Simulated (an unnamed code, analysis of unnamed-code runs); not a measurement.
## Charge state −1 of C_N in AlN (P6_3mc)

Aim: the structure, spin and electronic states of C_N in AlN (P6_3mc) with charge −1. The model is a cell of 96 host atoms with 1 N taken out and 1 C put in.

Method: plane-wave PAW DFT, PBEsol; relaxation and single points of a defect supercell at fixed charge in a uniform background, in the unnamed code.

### Step 1. The structure

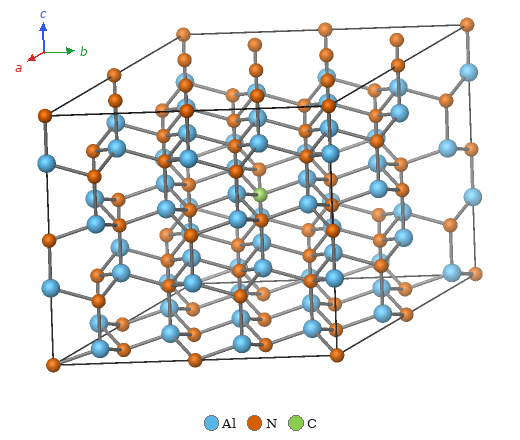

The cell as given, slightly off an axis (aluminium blue, nitrogen orange, carbon green). Some periodic images of atoms are drawn too.

The cell holds 96 atoms: 48 Al, 47 N and 1 C. Its edges and angles: a = 10.787 Å, b = 10.787 Å, c = 9.967 Å, α = 90.0°, β = 90.0°, γ = 120.0°. It derives from AlN (space group P6_3mc). Nearest the centre at fractional (0.500, 0.667, 0.440): C82 at 0.00 Å, Al30 at 1.89 Å, Al77 at 1.89 Å, Al76 at 1.89 Å, Al73 at 1.90 Å, N33 at 3.07 Å, N80 at 3.07 Å, N45 at 3.07 Å. The cell carries charge −1.

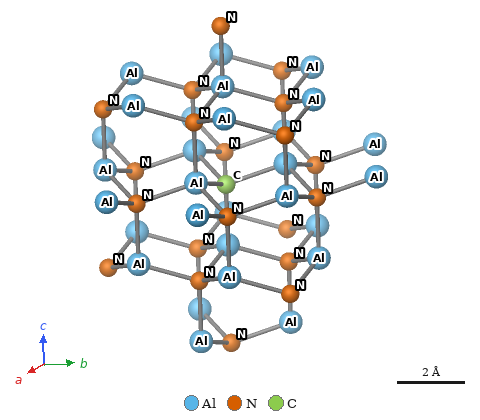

The atoms within 5 Å of the centre.

The host's dielectric constants go in as inputs: (4.50, 4.50, 4.73) for the electrons alone, (8.21, 8.21, 9.77) with the ions, from a response run on this crystal (DFPT, PBEsol) at that run's own cell.

The cell's shortest repeat is 10.0 Å.

### Step 2. Relaxing the atoms, PBEsol

Random displacements of about 0.05 Å break the site symmetry at the start, so that the relaxation can reach a distorted minimum if there is one. Forces are taken at the zone centre alone. The cell holds 1 electron more than the neutral one, with a uniform background that keeps it neutral on the whole.

Input file qm1.relax_smeared/input.yaml:

```yaml
crystal:
  lattice:
    - [4.67072395, 2.69664373, 0.0]
    - [-4.67072395, 2.69664373, 0.0]
    - [0.0, 0.0, 4.9835286]
  atoms:
    - { symbol: Al, position: [0.0, 0.33333333, 0.4969995] }
    - { symbol: Al, position: [0.33333333, 0.0, 0.4969995] }
    - { symbol: Al, position: [0.66666667, 0.66666667, 0.4969995] }
    - { symbol: Al, position: [0.0, 0.66666667, 0.9969995] }
    - { symbol: Al, position: [0.33333333, 0.33333333, 0.9969995] }
    - { symbol: Al, position: [0.66666667, 0.0, 0.9969995] }
    - { symbol: "N", position: [0.0, 0.66666667, 0.3790005] }
    - { symbol: "N", position: [0.33333333, 0.33333333, 0.3790005] }
    - { symbol: "N", position: [0.66666667, 0.0, 0.3790005] }
    - { symbol: "N", position: [0.0, 0.33333333, 0.8790005] }
    - { symbol: "N", position: [0.33333333, 0.0, 0.8790005] }
    - { symbol: "N", position: [0.66666667, 0.66666667, 0.8790005] }
  supercell: [2, 2, 2]
  defects: [{ substitution: { at: 81, symbol: C } }]
total_charge: -1
basis:
  ecutwfc: 420
  xc_grid: 2
hamiltonian:
  xc: pbesol
kpoints:
  mp_grid: { grid: [1, 1, 1] }
scf:
  occupations: { method: fermi_dirac, width: 0.01 }
  max_iter: 80
output:
  forces: true
  charged_corrections: { epsilon: [4.5, 4.5, 4.73], static_epsilon: [8.21, 8.21, 9.77] }
relax:
  f_tol: 0.01
  max_steps: 80
  random_displacement: { amplitude: 0.05, seed: 8 }
checkpoint:
  write: "../qm1.relax_smeared.run"
  compress: false
  write_wavefunctions: true
  write_every: 100000
```

The run is started by

```sh
dft run input.yaml --threads 4 --pin off --max-ram 7536MiB --backend cpu --events-out ev --progress --plain --runs-dir out
```

Numbers of over 12 decimals in the logs are rounded to 6 here.

What it wrote:

```text
[... repeated set-up lines and file paths are left out, and long positions are rounded to six places ...]
Engine: dft, aarch64-unknown-linux-gnu
Pseudopotentials: kind: paw
Pseudopotential: Al, paw, valence charge 3, recommended cutoff 420 eV (normal), Al.paw
Pseudopotential: N, paw, valence charge 5, recommended cutoff 420 eV (normal), N.paw
Pseudopotential: C, paw, valence charge 4, recommended cutoff 420 eV (normal), C.paw
Functional definition: PBEsol
  exchange = pbesol_x
  correlation = pbesol_c
Crystal: 96 atoms, lattice volume = 1004.303 Å³
Basis set: ecut = 420 eV, 19593 PW (Γ), exchange–correlation on 150×150×144 points (8 copies of the dense FFT grid, shifted against one another)
Bands: 288, of which v1, the nominal top of the filled ones, is band 192 counted from 1 (191 counted from 0)
Symmetry: 1 space group operations
k-points: 1
Non-local potential: Al, projectors of the file, l = 0: 2, l = 1: 2, l = 2: 1
Non-local potential: N, projectors of the file, l = 0: 2, l = 1: 2, l = 2: 1
Non-local potential: C, projectors of the file, l = 0: 2, l = 1: 2, l = 2: 1
PAW form: soft (Blöchl's): semilocal exchange-correlation on the pseudo side does not see the compensation charge
PAW frozen core: Al, regenerated for the run's functional, and the local potential with it (the file was generated under x = pbe(κ = 0.804, μ = 0.219515), c = pbe(β = 0.066725))
PAW frozen core: N, regenerated for the run's functional, and the local potential with it (the file was generated under x = pbe(κ = 0.804, μ = 0.219515), c = pbe(β = 0.066725))
PAW frozen core: C, regenerated for the run's functional, and the local potential with it (the file was generated under x = pbe(κ = 0.804, μ = 0.219515), c = pbe(β = 0.066725))
PAW one-centre angular grid: Al, 110 points (default); XC on 64 Gauss nodes
PAW one-centre angular grid: N, 110 points (default); XC on 64 Gauss nodes
PAW one-centre angular grid: C, 110 points (default); XC on 64 Gauss nodes
Initial density: superposition of atomic densities (neutral atoms scaled as one to the charged cell's electrons: chi_scale 0, normalization atom), corrected by the library's trained network
Initial wavefunctions: pseudopotential atomic-orbital guess
Functional: x = pbesol(κ = 0.804, μ = 0.123457), c = pbesol(β = 0.046)
SCF iter   1: F=—  HF=-43338.630706 eV  |F-HF|=—  |Δ(HF+E_count)|=         —  Δρ=1.32e-2  dr2=1.94e0  ethr=1.77e-3  ⟨swp⟩=7.0  Hψ=1325  notcnv=0  defer=38
preconditioner: auto → Resta (q_TF=auto, 2.324 Å⁻¹)  ε∞=4.2  [insulator: Δε(μ)=3.077 eV  Ē_g=12.862 eV  σ=0.010 eV  W_gap=1.00  n_scr=210 (ndim 8)  ℏωp=23.0 eV  f_vac=0.000  D(μ)=0.00/eV (n_scr^D=0)  ε∞_Penn≈4.2]
SCF iter   2: F=—  HF=-43338.062953 eV  |F-HF|=—  |Δ(HF+E_count)|=   5.68e-1  Δρ=2.02e-3  dr2=5.37e-2  ethr=5.05e-4  ⟨swp⟩=2.0  Hψ=463  notcnv=0  defer=87
SCF iter   3: F=—  HF=-43338.053880 eV  |F-HF|=—  |Δ(HF+E_count)|=   9.07e-3  Δρ=1.10e-3  dr2=1.51e-2  ethr=1.40e-5  ⟨swp⟩=2.0  Hψ=355  notcnv=0  defer=87
SCF iter   4: F=—  HF=-43338.050836 eV  |F-HF|=—  |Δ(HF+E_count)|=   3.04e-3  Δρ=2.22e-4  dr2=4.85e-4  ethr=3.93e-6  ⟨swp⟩=2.0  Hψ=355  notcnv=0  defer=87
SCF iter   5: F=—  HF=-43338.049938 eV  |F-HF|=—  |Δ(HF+E_count)|=   8.99e-4  Δρ=9.30e-5  dr2=9.13e-5  ethr=1.26e-7  ⟨swp⟩=2.0  Hψ=433  notcnv=0  defer=87
SCF iter   6: F=—  HF=-43338.049930 eV  |F-HF|=—  |Δ(HF+E_count)|=   8.20e-6  Δρ=2.72e-5  dr2=6.66e-6  ethr=2.38e-8  ⟨swp⟩=2.0  Hψ=384  notcnv=0  defer=87
SCF iter   7: F=-43338.049929 eV  HF=-43338.049929 eV  |F-HF|=1.42e-7  |Δ(HF+E_count)|=   6.28e-7  Δρ=8.21e-6  dr2=5.87e-7  ethr=6.51e-10  ⟨swp⟩=4.0  Hψ=759  notcnv=0
SCF 1 converged in 7 iterations: F = -43338.049929 eV  dr2 = 5.87e-7
  greatest PAW one-centre occupation: 0.788 electrons in one spin orbital (limit 2), on the N atom at site 31 (counted from 0), in its partial waves of l = 0
relax step   1: F+E_penalty+E_count = -43338.04992893 eV  Δ(F+E_penalty+E_count) = +0.000e0 eV  max|allowed force component| = 1.746e0 eV/Å  Δτ_max = 0.0000 Å  (7 SCF iters, dr2 threshold 2.50e-6 eV, accepted)
[... the SCF cycles and remarks between the steps are left out from here to the last step ...]
relax step   2: F+E_penalty+E_count = -43340.05515542 eV  Δ(F+E_penalty+E_count) = -2.005e0 eV  max|allowed force component| = 1.079e0 eV/Å  Δτ_max = 0.0920 Å  (6 SCF iters, dr2 threshold 1.00e-4 eV, accepted)
relax step   3: F+E_penalty+E_count = -43340.91857907 eV  Δ(F+E_penalty+E_count) = -8.634e-1 eV  max|allowed force component| = 6.189e-2 eV/Å  Δτ_max = 0.0463 Å  (5 SCF iters, dr2 threshold 7.27e-5 eV, accepted)
relax step   4: F+E_penalty+E_count = -43340.91959200 eV  Δ(F+E_penalty+E_count) = -1.013e-3 eV  max|allowed force component| = 1.280e-2 eV/Å  Δτ_max = 0.0040 Å  (5 SCF iters, dr2 threshold 2.39e-7 eV, accepted)
SCF iter   1: F=—  HF=-43340.921561 eV  |F-HF|=—  |Δ(HF+E_count)|=         —  Δρ=4.28e-5  dr2=2.36e-5  ethr=3.74e-8  ⟨swp⟩=4.0  Hψ=664  notcnv=0  defer=87
SCF iter   2: F=—  HF=-43340.919617 eV  |F-HF|=—  |Δ(HF+E_count)|=   1.94e-3  Δρ=1.57e-5  dr2=2.56e-6  ethr=6.15e-9  ⟨swp⟩=2.0  Hψ=477  notcnv=0  defer=87
SCF iter   3: F=—  HF=-43340.919617 eV  |F-HF|=—  |Δ(HF+E_count)|=   5.81e-7  Δρ=6.62e-6  dr2=3.98e-7  ethr=6.67e-10  ⟨swp⟩=2.0  Hψ=346  notcnv=0  defer=87
SCF iter   4: F=-43340.919617 eV  HF=-43340.919617 eV  |F-HF|=1.74e-8  |Δ(HF+E_count)|=   7.53e-8  Δρ=1.84e-6  dr2=3.25e-8  ethr=2.60e-11  ⟨swp⟩=4.0  Hψ=759  notcnv=0
SCF 5 converged in 4 iterations: F = -43340.919617 eV  dr2 = 3.25e-8
relax step   5: F+E_penalty+E_count = -43340.91961665 eV  Δ(F+E_penalty+E_count) = -2.465e-5 eV  max|allowed force component| = 1.421e-3 eV/Å  Δτ_max = 0.0007 Å  (4 SCF iters, accepted)
NSCF: frozen V_eff on 1 k-points
the band table was solved once a step of the walk had ended and its energy, with any forces and stress, was formed, with the checks that follow a solve (1449 applications of the Hamiltonian). They found nothing against the state; [...]
SCF converged after 4 iterations
Free energy (F): -43340.919617 eV
Harris-Foulkes:  -43340.919617 eV  (|F-HF|=1.74e-8)
Internal energy: -43340.919617 eV  (E = F + TS)
E sigma→0 (E₀):  -43340.919617 eV
Fermi energy:    9.464262 eV
--- Per-component energies (eV) ---
  E_band       = 700.339096
  E_kinetic    = 7599.651919
  E_local      = -10607.079019  (includes V_loc(G=0)·N_el)
  E_nonlocal   = 2655.275044
  E_hartree    = 3657.986348
  E_xc         = -4832.158399
  E_vxc        = -5155.620764  (∫ρ·V_xc dr)
  E_paw        = -27706.489920  (= ΣΔE_a)
  E_vpaw       = -1107.873067  (= ΣTr[D̂ρ^β])
  E_aug_tail   = 0.004429  (compensation charges beyond the density's cutoff)
  E_ewald      = -14110.370437
  E_core_change = 2.260418  (= ΣΔE_core)
  E_smearing   = -0.000000  (= −TS)
  E_closure    = -0.000000  (closes the sum)
  E_deformation_potential = -17.158979  (in the stress; not in F)
  Σ components = -43340.919617   (vs F -43340.919617, Δ=0.00e0)
--- Forces (eV/Å), atoms counted from 1 ---
  atom   1  Al    -0.00008122     0.00004508     0.00014625
  atom   2  Al    -0.00006980     0.00000740    -0.00002471
  [... 27 atoms left out ...]
  atom  30  Al    -0.00004020    -0.00089669    -0.00035652
  [... 2 atoms left out ...]
  atom  33  N     -0.00009704     0.00038423     0.00050560
  [... 11 atoms left out ...]
  atom  45  N      0.00000055     0.00042230     0.00019939
  [... 27 atoms left out ...]
  atom  73  Al     0.00000434     0.00004711    -0.00087624
  [... 2 atoms left out ...]
  atom  76  Al    -0.00072133     0.00043118    -0.00029927
  atom  77  Al     0.00067248     0.00033211    -0.00035290
  [... 1 atom left out ...]
  atom  79  N      0.00005517    -0.00016257     0.00027733
  atom  80  N     -0.00015683    -0.00018383     0.00037297
  [... 1 atom left out ...]
  atom  82  C      0.00010504     0.00014904     0.00046028
  [... 9 atoms left out ...]
  atom  92  N     -0.00005935    -0.00013621     0.00037690
  [... 4 atoms left out ...]
  max |Σ_I F_I| component: 1.02e-4 eV/Å
--- Charged-cell corrections in eV (Makov–Payne, q = -1.000 e, ε = [8.210, 8.210, 9.770]) ---
  F (periodic)     = -43340.919617  (uncorrected; the corrections below are reported, never added to it)
  E_corr1          = +0.235747  (monopole, q²α_M/2ε̄L, of the cell on which ε is isotropic)
  F Makov-Payne    = -43340.683869  (F + E_corr1; no measured alignment; for a localised charge, not one spread in a band: unchecked)
  no potential alignment in this run, which stands beside a crystal: run the host's input off dft write-host-input, and read the two finished runs by dft place-levels (neither reads a slab, a wire or a sheet, whose cell leaves a vacuum)
--- Band table (eV) ---
  k-point 0: bands = ["-8.1328", "-7.2509", "-7.2363", "-7.2165", [... 280 left out ...] "17.2358", "17.2655", "17.5690", "17.7684"]
--- Relaxed structure (5 steps of the walk, 5 accepted, 0 SCFs on fresh bases) ---
  F+E_penalty+E_count = -43340.91961665 eV   max|allowed force component| = 1.421e-3 eV/Å
  atoms:
    - { symbol: Al, position: [-0.000686, 0.166518, 0.249218] }
    - { symbol: Al, position: [0.166485, 0.000355, 0.249068] }
    [... 27 atoms left out ...]
    - { symbol: Al, position: [0.332499, 0.499702, 0.499106] }
    [... 2 atoms left out ...]
    - { symbol: N, position: [0.332014, 0.499217, 0.185455] }
    [... 11 atoms left out ...]
    - { symbol: N, position: [0.329662, 0.496866, 0.692339] }
    [... 27 atoms left out ...]
    - { symbol: Al, position: [0.499817, 0.667021, 0.250310] }
    [... 2 atoms left out ...]
    - { symbol: Al, position: [0.499819, 0.834342, 0.499105] }
    - { symbol: Al, position: [0.667141, 0.667025, 0.499104] }
    [... 1 atom left out ...]
    - { symbol: N, position: [0.499818, 0.834825, 0.185457] }
    - { symbol: N, position: [0.667622, 0.667024, 0.185457] }
    [... 1 atom left out ...]
    - { symbol: C, position: [0.499818, 0.667022, 0.442483] }
    [... 9 atoms left out ...]
    - { symbol: N, position: [0.669974, 0.667025, 0.692336] }
    [... 4 atoms left out ...]
```

Run time: 28 s. Hardware: 4 threads of Arm Neoverse V2, shared host; peak memory 1.2 GiB.

Relaxation path:

```csv
step,energy less that of the first step (eV),largest force component (eV/Å)
1,0.0000,1.7460
2,-2.0052,1.0787
3,-2.8686,0.0619
4,-2.8697,0.0128
5,-2.8697,0.0014
```

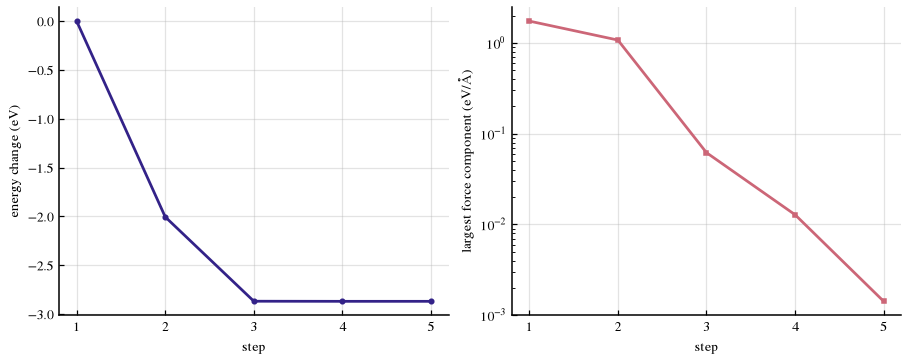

Energy and largest force along the relaxation.

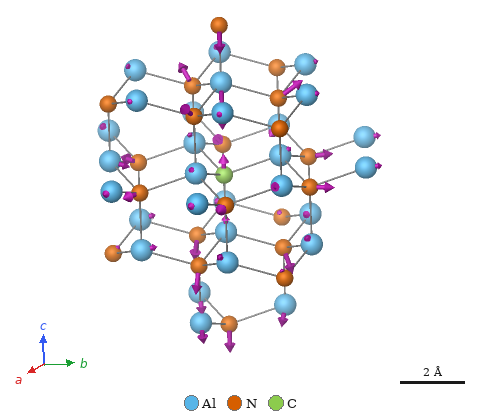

Displacements in the relaxation from the typed sites near the centre, exaggerated, the mean shift taken out; the longest in the cell stands for 0.08 Å.

The atoms that moved most (Å, from the sites as typed, ahead of the random displacement, the mean shift of all atoms taken out):

```
atom      dx      dy      dz  length
Al85   0.000   0.000  -0.079   0.079
 N45   0.000  -0.038   0.027   0.047
 N91  -0.033   0.019   0.027   0.047
 N92   0.033   0.019   0.027   0.047
 N94   0.000   0.000  -0.045   0.045
 N33   0.000  -0.012  -0.041   0.043
 N80   0.011   0.006  -0.041   0.043
 N79  -0.011   0.006  -0.041   0.043
```

The largest force component ends at 0.0014 eV/Å, within the tolerance of 0.01 eV/Å. The energy fell by 2.87 eV, counted from the randomly displaced start.

Neighbours of C82 at the end:

```
atom  distance (Å)
Al30         1.891
Al76         1.891
Al77         1.891
Al73         1.915
Al85         2.972
 N92         3.094
 N91         3.094
 N45         3.094
 N79         3.137
 N80         3.137
 N33         3.137
 N35         3.148
 N83         3.148
 N59         3.148
 N12         3.148
 N36         3.148
```

(Continued in part 2 of 2.)

[Logs are printed without paths, hosts, clocks, repeated set-up lines and the standing remarks that a program may print on its own settings, such as how far it seeks lower states.]

[Hosts, paths, dates, database ids (printed as entryN), source tags and the programs' standing remarks are cut or masked in the printed files.]

[A defect's name tells the site on which it was built; relaxed atoms can leave that site.]

[For some hosts the program warned that the k-mesh of the response run may be too coarse for force constants and the static dielectric constant; such warnings are not shown here.]
